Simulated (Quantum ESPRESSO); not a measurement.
# ZrS₂ and HfS₂: how the bands change down the column

ZrS₂ and HfS₂ in one structure type (P3̄m1), both from a PBE calculation with spin–orbit coupling by Quantum ESPRESSO. They differ in one element alone, Zr and Hf, which stand in one column of the periodic table. Each panel has its zero at its own valence-band top.

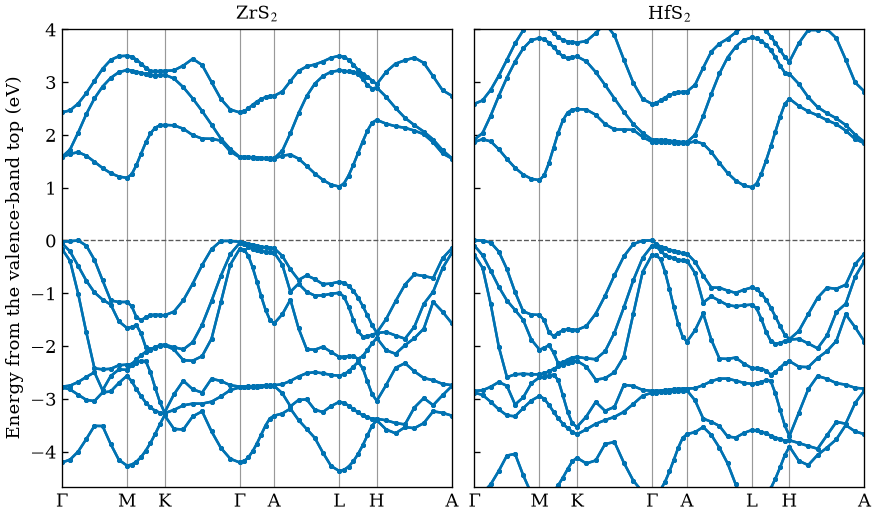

| compound | a (Å) | gap on the path (eV) | kind | valence top | conduction bottom |
| --- | --- | --- | --- | --- | --- |
| ZrS₂ | 3.69 | 1.02 | indirect | between Γ and M (about 25 % of the way from Γ) | L |
| HfS₂ | 3.63 | 1.01 | indirect | Γ | L |

From ZrS₂ to HfS₂ the gap falls, from 1.02 to 1.01 eV. Both gaps are indirect on this path. Spin–orbit coupling is included.

Measured cost of this study's runs, whether or not they are used above (Quantum ESPRESSO's pw.x, PBE, spin-orbit, 3 atoms), on shared hosts:

| run | formula | k-mesh | cutoff | hardware | wall time |
| --- | --- | --- | --- | --- | --- |
| SCF | ZrS2 | 6×6×4 | 58 Ry | 4 MPI ranks of AMD EPYC 7R43 (Zen 3) | 22 s |
| bands at fixed density | ZrS2 | – | 58 Ry | 4 MPI ranks of AMD EPYC 7R43 (Zen 3) | 21 s |
| SCF | HfS2 | 6×6×4 | 50 Ry | 4 MPI ranks of Arm Neoverse V1 | 26 s |
| bands at fixed density | HfS2 | – | 50 Ry | 4 MPI ranks of Arm Neoverse V1 | 28 s |

Each time is that of one step. Some steps read the files of earlier runs, which need not all be listed here.

[This study's Quantum ESPRESSO runs used version 7.5.]
